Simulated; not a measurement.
# One crystal, many levels of theory: CuBiP2Se6 (layers cut from the bulk crystal)

Which level of theory is worth its cost for the gap of CuBiP2Se6 (layers cut from the bulk crystal)?

Method: density functionals, hybrids and G0W0, plane waves, PAW.

In doubt: one-shot GW on d or f shells is unsure (step 5), so the values of those runs are not to be relied on.

## Step 1: The starting structure

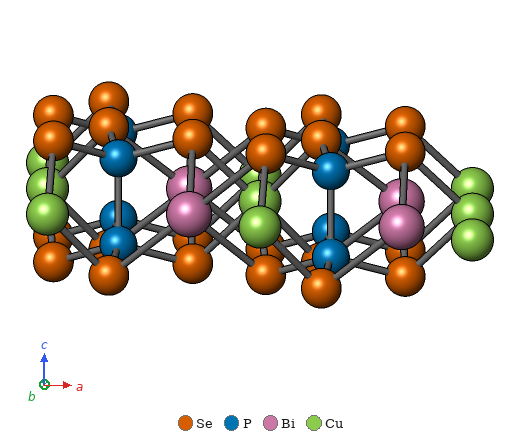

Start, viewed nearly edge on; selenium orange, phosphorus blue, bismuth pink, copper green. 2×2×1 cells are drawn. Bonds to atoms that aren't drawn are left out. Some periodic images of atoms are drawn too.

The cell holds 10 atoms: 6 Se, 2 P, 1 Bi and 1 Cu. Its edges and angles: a = 6.412 Å, b = 6.412 Å, c = 30.100 Å, α = 90.0°, β = 90.0°, γ = 120.0°. It derives from CuBiP2Se6. Vacuum lies along c.

The structure was relaxed with PBEsol-D3(BJ). At the settings of the band run the largest force is still 0.05 eV/Å. The runs that relaxed it are not among those shown. Spin-orbit coupling is left out unless a step names it. The default PAW set here is soft_2. Its files were made with PBE. The Coulomb interaction is cut off across the vacuum.

## Step 2: PBEsol on the 3×3×1 mesh

The cheap functional maps the bands first; the places of the edges decide which points the dearer methods must see.

This step: DFT, PBEsol, plane waves, PAW.

input.yaml reads:

```yaml
crystal:
  lattice:
    - [6.4120419075, 0.0, 0.0]
    - [-3.2060209537, 5.552991182, 0.0]
    - [0.0, 0.0, 30.1]
  atoms:
    - { symbol: Se, position: [0.0277560998, 0.7113559437, 0.442750352] }
    - { symbol: Se, position: [0.6835998438, 0.9722439002, 0.442750352] }
    - { symbol: Se, position: [0.2886440563, 0.3164001562, 0.442750352] }
    - { symbol: P, position: [0.3333333333, 0.6666666667, 0.4623559856] }
    - { symbol: Bi, position: [0.6666666667, 0.3333333333, 0.5] }
    - { symbol: Cu, position: [0.0, 0.0, 0.5] }
    - { symbol: P, position: [0.3333333333, 0.6666666667, 0.5376440144] }
    - { symbol: Se, position: [0.2886440563, 0.9722439002, 0.557249648] }
    - { symbol: Se, position: [0.0277560998, 0.3164001562, 0.557249648] }
    - { symbol: Se, position: [0.6835998438, 0.7113559437, 0.557249648] }
  periodic: [true, true, false]
kpoints:
  mp_grid: { grid: [3, 3, 1] }
  band_path:
    path:
      - [0, 0, 0]
      - [0.5, 0, 0]
      - [0.3333333333333, 0.3333333333333, 0]
      - [0, 0, 0]
    npoints: 10
hamiltonian:
  xc: pbesol
scf:
  occupations: { method: fermi_dirac, width: 0.02 }
  n_extra_bands: 7
output:
  eigenvalues: true
  forces: true
  stress: true
  write_density: true
  write_potential: true
  elf: true
  volumetric_format: npy
```

Launch:

```sh
> dft run input.yaml --threads 4 --pin off --max-ram 17510MiB --backend cpu --events-out ev --progress --plain --runs-dir out
```

Numbers of over 12 decimals in the logs are rounded to 6 here.

Output:

```text
scf.n_extra_bands = 7 over 70 filled bands (N_el = 140.0): the run solves 77 bands
Engine: dft, aarch64-unknown-linux-gnu
Pseudopotentials: kind: paw
Pseudopotential: Se, paw, valence charge 16, recommended cutoff 420 eV (normal), Se.paw
Pseudopotential: P, paw, valence charge 5, recommended cutoff 420 eV (normal), P.paw
Pseudopotential: Bi, paw, valence charge 15, recommended cutoff 420 eV (normal), Bi.paw
Pseudopotential: Cu, paw, valence charge 19, recommended cutoff 420 eV (normal), Cu.paw
Functional definition: PBEsol
  exchange = pbesol_x
  correlation = pbesol_c
Crystal: 10 atoms, lattice volume = 1071.741 Å³
Basis set: ecut = 420 eV, 21077 PW (Γ), exchange–correlation on 90×90×432 points (8 copies of the dense FFT grid, shifted against one another)
Bands: 77, of which v1, the nominal top of the filled ones, is band 70 counted from 1 (69 counted from 0)
Symmetry: 6 space group operations
Space group: P312 (ITA 149), of the structure as read, at distance tolerance 1.0e-4 Å
k-points: 3 of 9 (time reversal used)
Non-local potential: Se, projectors of the file, l = 0: 2, l = 1: 2, l = 2: 3, l = 3: 1
Non-local potential: P, projectors of the file, l = 0: 2, l = 1: 2, l = 2: 2
Non-local potential: Bi, projectors of the file, l = 0: 2, l = 1: 2, l = 2: 2, l = 3: 2
Non-local potential: Cu, projectors of the file, l = 0: 3, l = 1: 2, l = 2: 3, l = 3: 1
PAW form: soft (Blöchl's): semilocal exchange-correlation on the pseudo side does not see the compensation charge
PAW frozen core: Se, regenerated for the run's functional, and the local potential with it (the file was generated under x = pbe(κ = 0.804, μ = 0.219515), c = pbe(β = 0.066725))
PAW frozen core: P, regenerated for the run's functional, and the local potential with it (the file was generated under x = pbe(κ = 0.804, μ = 0.219515), c = pbe(β = 0.066725))
PAW frozen core: Bi, regenerated for the run's functional, and the local potential with it (the file was generated under x = pbe(κ = 0.804, μ = 0.219515), c = pbe(β = 0.066725))
PAW frozen core: Cu, regenerated for the run's functional, and the local potential with it (the file was generated under x = pbe(κ = 0.804, μ = 0.219515), c = pbe(β = 0.066725))
PAW one-centre angular grid: Se, 590 points (default); XC on 64 Gauss nodes
PAW one-centre angular grid: P, 110 points (default); XC on 64 Gauss nodes
PAW one-centre angular grid: Bi, 590 points (default); XC on 64 Gauss nodes
PAW one-centre angular grid: Cu, 590 points (default); XC on 64 Gauss nodes
Initial density: superposition of atomic densities (neutral atoms: chi_scale 0, normalization atom), corrected by the library's trained network
Initial wavefunctions: pseudopotential atomic-orbital guess
Functional: x = pbesol(κ = 0.804, μ = 0.123457), c = pbesol(β = 0.046)
SCF iter   1: F=—  HF=-52857.459753 eV  |F-HF|=—  |Δ(HF+E_count)|=         —  Δρ=1.33e-3  dr2=3.97e-2  ethr=1.77e-3  ⟨swp⟩=11.3  Hψ=1199  notcnv=0
preconditioner: auto → Resta (q_TF=auto, 1.943 Å⁻¹)  ε∞=2.3  [insulator: Δε(μ)=0.907 eV  Ē_g=7.935 eV  σ=0.020 eV  W_gap=1.00  n_scr=108 (ndim 8)  ℏωp=8.9 eV  f_vac=0.763  D(μ)=0.00/eV (n_scr^D=0)  ε∞_Penn≈2.3  vacuum switching on, ρ_ref=4.6e-3 e/Å³]
SCF iter   2: F=—  HF=-52857.436903 eV  |F-HF|=—  |Δ(HF+E_count)|=   2.28e-2  Δρ=6.91e-4  dr2=4.95e-3  ethr=2.84e-5  ⟨swp⟩=4.7  Hψ=734  notcnv=0  defer=5
SCF iter   3: F=—  HF=-52857.437878 eV  |F-HF|=—  |Δ(HF+E_count)|=   9.75e-4  Δρ=6.05e-4  dr2=3.41e-3  ethr=3.54e-6  ⟨swp⟩=2.3  Hψ=460  notcnv=0  defer=5
SCF iter   4: F=—  HF=-52857.438715 eV  |F-HF|=—  |Δ(HF+E_count)|=   8.38e-4  Δρ=7.70e-4  dr2=4.69e-3  ethr=2.43e-6  ⟨swp⟩=3.0  Hψ=500  notcnv=0  defer=5
SCF iter   5: F=—  HF=-52857.438370 eV  |F-HF|=—  |Δ(HF+E_count)|=   3.46e-4  Δρ=3.12e-4  dr2=7.53e-4  ethr=2.43e-6  ⟨swp⟩=2.7  Hψ=295  notcnv=0  defer=5
SCF iter   6: F=—  HF=-52857.438399 eV  |F-HF|=—  |Δ(HF+E_count)|=   2.95e-5  Δρ=1.03e-4  dr2=9.86e-5  ethr=5.38e-7  ⟨swp⟩=3.0  Hψ=288  notcnv=0  defer=5
SCF iter   7: F=—  HF=-52857.438390 eV  |F-HF|=—  |Δ(HF+E_count)|=   8.83e-6  Δρ=1.81e-5  dr2=3.38e-6  ethr=7.04e-8  ⟨swp⟩=3.0  Hψ=345  notcnv=0  defer=5
SCF iter   8: F=—  HF=-52857.438395 eV  |F-HF|=—  |Δ(HF+E_count)|=   4.83e-6  Δρ=9.03e-6  dr2=7.48e-7  ethr=2.42e-9  ⟨swp⟩=3.0  Hψ=495  notcnv=0  defer=5
SCF iter   9: F=-52857.438395 eV  HF=-52857.438395 eV  |F-HF|=3.43e-8  |Δ(HF+E_count)|=   8.06e-8  Δρ=2.56e-6  dr2=5.38e-8  ethr=7.14e-11  ⟨swp⟩=20.0  Hψ=2336  notcnv=0
SCF 1 converged in 9 iterations: F = -52857.438395 eV  dr2 = 5.38e-8
[...]
NSCF: frozen V_eff on 31 k-points
SCF converged after 9 iterations
Free energy (F): -52857.438395 eV
Harris-Foulkes:  -52857.438395 eV  (|F-HF|=3.43e-8)
Internal energy: -52857.438395 eV  (E = F + TS)
E sigma→0 (E₀):  -52857.438395 eV
Fermi energy:    -4.624113 eV
--- Per-component energies (eV) ---
  E_band       = -4810.349406
  E_kinetic    = 1457.815849
  E_local      = -309282.160732  (includes V_loc(G=0)·N_el)
  E_nonlocal   = -2519.363363
  E_hartree    = 152983.997011
  E_xc         = -981.549144
  E_vxc        = -969.277944  (∫ρ·V_xc dr)
  E_paw        = -24461.351867  (= ΣΔE_a)
  E_vpaw       = 534.698847  (= ΣTr[D̂ρ^β])
  E_aug_tail   = -0.003753  (compensation charges beyond the density's cutoff)
  E_ewald      = 129938.738754
  E_core_change = 6.438849  (= ΣΔE_core)
  E_smearing   = -0.000000  (= −TS)
  E_closure    = 0.000000  (closes the sum)
  Σ components = -52857.438395   (vs F -52857.438395, Δ=0.00e0)
--- Forces (eV/Å), atoms counted from 1 ---
  atom   1  Se     0.00588937     0.00224595    -0.05295047
  atom   2  Se    -0.00099964    -0.00622332    -0.05295047
  atom   3  Se    -0.00488973     0.00397737    -0.05295047
  atom   4  P     -0.00000000     0.00000000    -0.02728754
  atom   5  Bi    -0.00000000     0.00000000    -0.00000000
  atom   6  Cu    -0.00000000     0.00000000     0.00000000
  atom   7  P      0.00000000    -0.00000000     0.02728754
  atom   8  Se     0.00099964    -0.00622332     0.05295047
  atom   9  Se     0.00488973     0.00397737     0.05295047
  atom  10  Se    -0.00588937     0.00224595     0.05295047
  max |Σ_I F_I| component: 1.73e-16 eV/Å
--- 2D stress c σ (N/m, compression-positive) ---
        0.993897       0.000000       0.000000
        0.000000       0.993897       0.000000
        0.000000       0.000000       0.000000
  P = ½ c Tr σ = 0.9939 N/m
--- Band table (eV) ---
  k-point 0: bands = [... 66 lower, -6.3151, -5.9680, -5.0949, -5.0949, -4.1976, -3.1477, -3.0063, -3.0063, ... 3 higher]
  k-point 1: bands = [... 66 lower, -6.3524, -5.9209, -5.4435, -5.0914, -3.4349, -3.2516, -3.2403, -3.0254, ... 3 higher]
  k-point 2: bands = [... 66 lower, -6.2916, -6.1746, -5.3715, -5.2439, -3.9759, -3.6663, -3.5086, -3.2500, ... 3 higher]
```

It took 54 s on 4 threads of Arm Neoverse V1, shared host; peak memory 2.9 GiB; 3.5 min of CPU time.

Numbers from this step:

- filled bands: 70
- gap: 0.8299 eV
- valence top at: k = (0.133, 0.133, 0.000)
- conduction bottom at: Γ
- least direct gap: 0.8973 eV
- cell height: 30.1 Å
- thickness between outer atoms: 3.446 Å
- ionisation potential (top face): 5.028 eV
- electron affinity (top face): 4.198 eV

The gap is indirect, with the least direct gap 0.07 eV higher.

## Step 3: PBEsol+SOC on the 3×3×1 mesh

Spin-orbit coupling can split or shift the edges; a non-collinear run measures by how much.

This step: DFT, PBEsol with spin-orbit coupling, plane waves, PAW.

Changes to input.yaml since step 2:

```diff
@@ -21,7 +21,7 @@
     path:
-      - [0, 0, 0]
-      - [0.5, 0, 0]
-      - [0.3333333333333, 0.3333333333333, 0]
-      - [0, 0, 0]
-    npoints: 10
+      - [0.0, 0.0, 0.0]
+      - [0.5, 0.0, 0.0]
+      - [0.3333333333, 0.3333333333, 0.0]
+      - [0.1333333333, 0.1333333333, 0.0]
+    npoints: 1
 hamiltonian:
@@ -30,3 +30,6 @@
   occupations: { method: fermi_dirac, width: 0.02 }
-  n_extra_bands: 7
+  n_extra_bands: 14
+magnetization:
+  noncollinear: true
+  spin_orbit: true
 output:
```

Output:

```text
[...]
non-collinear run that drives no moment, with spin-orbit: no starting moment large enough to seed its density (crystal.atoms[].spin), no starting occupations that ask for one, no magnetisation constraint and no magnetic field, so the semilocal B_xc is pinned to zero
Crystal: 10 atoms, lattice volume = 1071.741 Å³
Basis set: ecut = 420 eV, 21077 PW (Γ), exchange–correlation on 90×90×432 points (8 copies of the dense FFT grid, shifted against one another)
Bands: 154, of which v1, the nominal top of the filled ones, is band 140 counted from 1 (139 counted from 0)
Symmetry: 6 space group operations + 6 with time reversal
[...]
k-points: 3 of 9 (time reversal used)
Projection manifold: j_resolved (fully-relativistic pseudo-atomic orbitals)
[...]
atom   4  P     -0.00000000     0.00000000    -0.02222289
  atom   5  Bi    -0.00000000     0.00000000    -0.00000000
  atom   6  Cu    -0.00000000     0.00000000     0.00000000
  atom   7  P      0.00000000    -0.00000000     0.02222289
  atom   8  Se    -0.04117196    -0.04897062     0.07698129
  atom   9  Se     0.06299578    -0.01117065     0.07698129
  atom  10  Se    -0.02182383     0.06014127     0.07698129
  max |Σ_I F_I| component: 1.32e-16 eV/Å
--- 2D stress c σ (N/m, compression-positive) ---
        1.121607       0.000000       0.000000
        0.000000       1.121607       0.000000
        0.000000       0.000000       0.000000
  P = ½ c Tr σ = 1.1216 N/m
--- Band table (eV) ---
  k-point 0: bands = [... 136 lower, -5.1947, -5.1947, -5.0579, -5.0579, -4.3719, -4.3719, -3.4008, -3.4008, ... 10 higher]
  k-point 1: bands = [... 136 lower, -5.4876, -5.4511, -5.1227, -5.1010, -3.9503, -3.8831, -3.3308, -3.2609, ... 10 higher]
  k-point 2: bands = [... 136 lower, -5.3909, -5.3907, -5.2650, -5.2533, -4.2646, -4.2322, -3.8578, -3.5169, ... 10 higher]
[key lines of the parts left out:]
SCF converged after 10 iterations
Magnetization: |M| = 0.0000 μB,  M = (+0.0000, +0.0000, +0.0000) μB
Free energy (F): -52899.414643 eV
Fermi energy:    -4.711134 eV
```

Wall time 3.3 min (4 threads); peak memory 7.4 GiB.

Numbers from this step:

```yaml
gap: 0.6658 eV
valence_top_at: k = (0.133, 0.133, 0.000)
conduction_bottom_at: Γ
least_direct_gap: 0.6860 eV
cell_height: 30.1 Å
thickness_between_outer_atoms: 3.446 Å
ionisation_potential_top_face: 5.038 eV
electron_affinity_top_face: 4.372 eV
```

The gap stands −0.16 eV against PBEsol.

## Step 4: HSE06 on the 3×3×1 mesh

The screened hybrid is the usual rung above semilocal functionals: a quarter of exact exchange, cut off beyond a few ångström.

This step: DFT, HSE06, plane waves, PAW.

Changes to input.yaml since step 3:

```diff
@@ -27,16 +27,7 @@
 hamiltonian:
-  xc: pbesol
+  xc: hse06
 scf:
-  occupations: { method: fermi_dirac, width: 0.02 }
-  n_extra_bands: 14
-magnetization:
-  noncollinear: true
-  spin_orbit: true
+  occupations: { method: fixed }
+  n_extra_bands: 7
 output:
   eigenvalues: true
-  forces: true
-  stress: true
-  write_density: true
-  write_potential: true
-  elf: true
-  volumetric_format: npy
```

Output:

```text
[...]
davidson cushion auto → on  (no smearing: the cushion is to keep the highest requested band from converging to the state above it; pin scf.eigensolver.cushion to override)
Crystal: 10 atoms, lattice volume = 1071.741 Å³
Basis set: ecut = 420 eV, 21077 PW (Γ)
Bands: 77, of which v1, the nominal top of the filled ones, is band 70 counted from 1 (69 counted from 0)
[... 1 set-up line as in the run before ...]
[...]
k-points: 3 of 9 (time reversal used)
[...]
Internal energy: -53361.755240 eV  (E = F + TS)
E sigma→0 (E₀):  -53361.755240 eV
Fermi energy:    -5.782434 eV
[...]
--- Band table (eV) ---
  k-point 0: bands = [... 66 lower, -7.0861, -6.5564, -5.8063, -5.8063, -3.8318, -2.7406, -2.7406, -2.6805, ... 3 higher]
  k-point 1: bands = [... 66 lower, -7.1747, -6.4348, -6.2098, -5.7824, -3.1693, -2.9381, -2.8811, -2.6822, ... 3 higher]
  k-point 2: bands = [... 66 lower, -7.0412, -7.0130, -6.0258, -6.0094, -3.7643, -3.3383, -3.1746, -2.9884, ... 3 higher]
  the weakly bound empty levels are not read free of the cell's end (exact_exchange)
[key lines of the parts left out:]
Free energy (F): -53361.755240 eV
```

It took 8.3 min on 4 threads; peak memory 13 GiB; 32 min of CPU time.

This step gave:

```yaml
gap: 1.868 eV
valence_top_at: k = (0.133, 0.133, 0.000)
conduction_bottom_at: Γ
least_direct_gap: 1.975 eV
ionisation_potential_top_face: 5.700 eV
electron_affinity_top_face: 3.832 eV
```

The gap stands +1.04 eV against PBEsol.

## Step 5: G0W0@PBEsol, 3×3×1 mesh, 860 empty bands, screening to 50 eV

G0W0 replaces the xc potential by the self-energy, built once from these orbitals. Only a window of levels is corrected, while the sums run over the empty bands that the input names.

This step: G0W0 on PBEsol, plane waves, PAW.

Changes to input.yaml since step 4:

```diff
@@ -19,15 +19,12 @@
   mp_grid: { grid: [3, 3, 1] }
-  band_path:
-    path:
-      - [0.0, 0.0, 0.0]
-      - [0.5, 0.0, 0.0]
-      - [0.3333333333, 0.3333333333, 0.0]
-      - [0.1333333333, 0.1333333333, 0.0]
-    npoints: 1
 hamiltonian:
-  xc: hse06
+  xc: pbesol
 scf:
   occupations: { method: fixed }
-  n_extra_bands: 7
-output:
-  eigenvalues: true
+  convergence: { dr2_threshold: 1.0e-10 }
+gw:
+  n_empty_bands: 860
+  ecut_chi: 50.0
+  qp_bands: [v3, c3]
+  qp_kpoints: band_edges
+  screening: { model: contour_deformation }
```

Output:

```text
[...]
Crystal: 10 atoms, lattice volume = 1071.741 Å³
Basis set: ecut = 420 eV, 21077 PW (Γ)
Bands: 84, of which v1, the nominal top of the filled ones, is band 70 counted from 1 (69 counted from 0)
[... 1 set-up line as in the run before ...]
[...]
k-points: 3 of 9 (time reversal used)
[...]
1    70     -5.0912   -29.8022     4.2977   -25.1050  0.6372    -5.5112    -5.4907  root
[...]
2    70     -5.2437   -31.4141     4.8103   -26.1644  0.6250    -5.7114    -5.6831  root
     2    71     -3.9758   -12.0298    -2.6836   -15.2019  0.6923    -3.4569    -3.4874  root
     2    72     -3.6662    -8.9856    -3.4141   -12.9380  0.7022    -3.0864    -3.1280  root
     2    73     -3.5085   -11.0333    -3.3987   -14.9819  0.6854    -2.9171    -2.9585  root
[key lines of the parts left out:]
SCF converged after 11 iterations
Free energy (F): -52857.438504 eV
Fermi energy:    -5.091224 eV
```

Elapsed: 18 min, on 4 threads; peak memory 12 GiB; 66 min of CPU time.

This step gave:

- bands summed: 930
- plane waves in the screening matrix: 875
- G0W0 gap on the mesh: 1.929 eV
- k of the valence top: 0, 0.3333, 0
- k of the conduction bottom: 0, 0, 0
- starting gap on the mesh: 0.8938 eV
- least direct G0W0 gap on the computed points: 1.935 eV

The gap on the mesh goes from 0.89 eV to 1.93 eV, a correction of +1.04 eV. The program marks an edge row as in doubt. Between the two edge states, bare exchange in place of the xc potential would open the gap by 8.74 eV, and correlation takes back 7.70 eV. The start differs from the 0.83 eV found before because this mesh misses an edge.

## Step 6: All levels together

Times are wall times on 4 threads of Arm Neoverse V1, shared host, good to a factor of about two. G0W0 rows are gaps on the mesh, lowered by the amount that the mesh misses the start's edges, a rough step that assumes the same correction there, and left as they are where G0W0 moved an edge. Each GW time includes its own self-consistent start, and the row with a band path holds that path's cost.

```tsv
level	mesh	empty bands, cutoff	gap (eV)	least direct gap (eV)	time
PBEsol	3×3×1	-	0.83	0.90	54 s
PBEsol+SOC	3×3×1	-	0.67	0.69	3.3 min
HSE06	3×3×1	-	1.87	1.97	8.3 min
G0W0@PBEsol	3×3×1	860, 50 eV	1.87	-	18 min
```

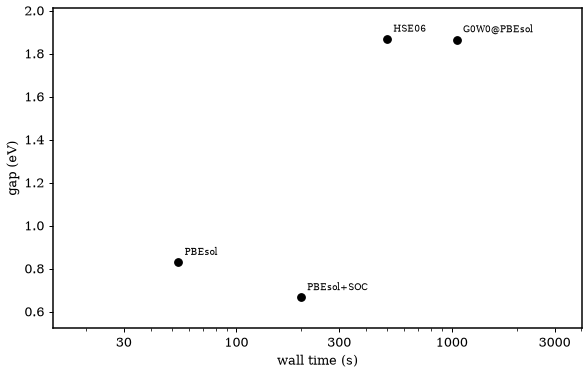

Gap against wall time for each level.

## Step 7: Results

```
PBEsol           : 0.83 eV
PBEsol+SOC       : 0.67 eV
HSE06            : 1.87 eV
G0W0@PBEsol      : 1.87 eV (930 bands)
how G0W0 is read : gap on the mesh, lowered by the amount that the mesh misses the start's edges, a rough step that assumes the same correction there
known limits     : not at the basis limit; coarse mesh for a sheet; d shell near the gap, gap tends to lie low; no spin-orbit coupling
```

The lowest rung within 0.25 eV of G0W0@PBEsol is HSE06 (1.87 eV). Of the functionals, HSE06 lies nearest G0W0@PBEsol (+0.003 eV), at 0.47 times its time. Spin-orbit coupling changes the PBEsol gap by −0.16 eV; only rows marked SOC hold it. Bands and cutoff are finite, so the gap is not at the basis limit. The miss can reach some tenths of an eV and take either sign; the mesh is an error of its own. Where an edge is built on 6p states of lead, bismuth or thallium, scalar-relativistic gaps usually stand too wide, by a few tenths to over one eV. The mesh in the plane is coarse for a sheet; gap and any exciton binding can still move on denser ones. A d shell, filled or nearly so, lies near the gap. One-shot GW converges very slowly in bands there, not always from below, and on a semilocal start the gap tends to come out low; starts rich in exact exchange can overshoot instead. The program marks a band-edge row as in doubt, so the gap is less sure than its digits.

[Paths, hosts, dates, memory and timing lines, banners, echoed tables and standing remarks are left out of the program output.]

[Logs are printed without paths, hosts, clocks, repeated set-up lines and the standing remarks that a program may print on its own settings, such as how far it seeks lower states.]

[Runs of the session that timed out or met a known fault of the program may be left out.]

[Cells called generated may have been cut or substituted from an entry of the Crystallography Open Database or the Materials Project.]

[Hosts, paths, dates, database ids (printed as entryN), source tags and the programs' standing remarks are cut or masked in the printed files.]
